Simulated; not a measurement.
CH2BClO: single-point calculation

System: CH2BClO.
Method: RKS r2SCAN-D4/def2-TZVPP.

The geometry comes from this level: PBE0-D4/def2-TZVP.

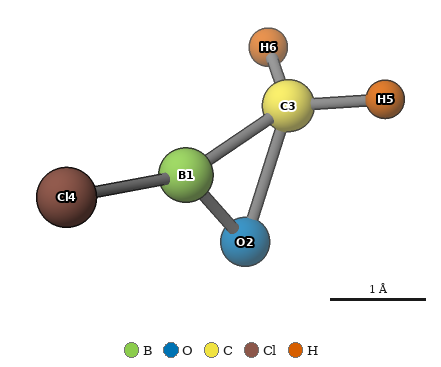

*The structure (ball-and-stick view, seen at a tilt; atoms are numbered from 1 in the order of the input).*

Bond lengths as drawn: B–C 1.50 Å, B–Cl 1.72 Å, B–O 1.32 Å, C–H 1.09 Å and C–O 1.52 Å.

**The input**
```yaml
crystal:
  periodic: [false, false, false]
  atoms:
    - {symbol: B, position_ang: [-0.657790, -0.400480, 0.181444]}
    - {symbol: O, position_ang: [-0.852025, 0.313414, -0.917622]}
    - {symbol: C, position_ang: [-0.779456, 1.083513, 0.385352]}
    - {symbol: Cl, position_ang: [-0.448394, -2.048767, 0.610112]}
    - {symbol: H, position_ang: [0.087272, 1.735932, 0.431925]}
    - {symbol: H, position_ang: [-1.722448, 1.559713, 0.636472]}
basis:
  gaussian: {orbitals: def2-TZVPP}
hamiltonian: {xc: r2scan, dispersion: d4}
```

Hardware: 4 threads of AMD EPYC, 180 GiB of memory available, shared host.

Launched with:
```bash
dft run in.yaml --threads 4 --pin off --events-out ev --progress --plain --max-ram 9574MiB
```

**Output**
```
Functional definition: r2SCAN
  name "r2SCAN"
  cite "Furness, Kaplan, Ning, Perdew & Sun, J. Phys. Chem. Lett. 11, 8208 (2020) doi:10.1021/acs.jpclett.0c02405"
  cite "Furness, Kaplan, Ning, Perdew & Sun, J. Phys. Chem. Lett. 11, 9248 (2020) doi:10.1021/acs.jpclett.0c03077"
  parent r2scan
  parameter k0 = 0.174
  parameter k1 = 0.065
  parameter a1 = 4.9479
  exchange = r2scan_x(k0 = k0, k1 = k1, a1 = a1)
  correlation = r2scan_c
912 factors; their error is unknown
mean field evaluation 1: about -16308.8854 eV, gradient 5.5e1 eV
mean field evaluation 2: about -16291.1250 eV, gradient 1.1e2 eV
mean field evaluation 4: about -16315.2215 eV, gradient 8.3e0 eV
mean field evaluation 8: about -16315.3571 eV, gradient 2.6e-1 eV
mean field evaluation 16: about -16315.3359 eV, gradient 1.9e-4 eV
mean field -16315.33594925 eV, -599.5775372029 hartree, gradient 2.8e-5 eV, S^2 0.000000; 0 other end points of the search recorded, 0 dependent functions left out
reference -16315.33595916 eV, -599.5775375672 hartree; 19, 19 occupied and 144, 144 virtual orbitals, 912 factors
Total energy: -16315.35947944 eV, -599.5784019217 hartree
```

**Key numbers**

- outcome: converged
- total energy: −16315.3595 eV
- mean-field energy: −16315.3360 eV
- dispersion energy: −0.0235 eV
- SCF solution under orbital rotations: stable
- wall time: 4.1 s (CPU time 12 s)
- peak memory: 0.46 GiB
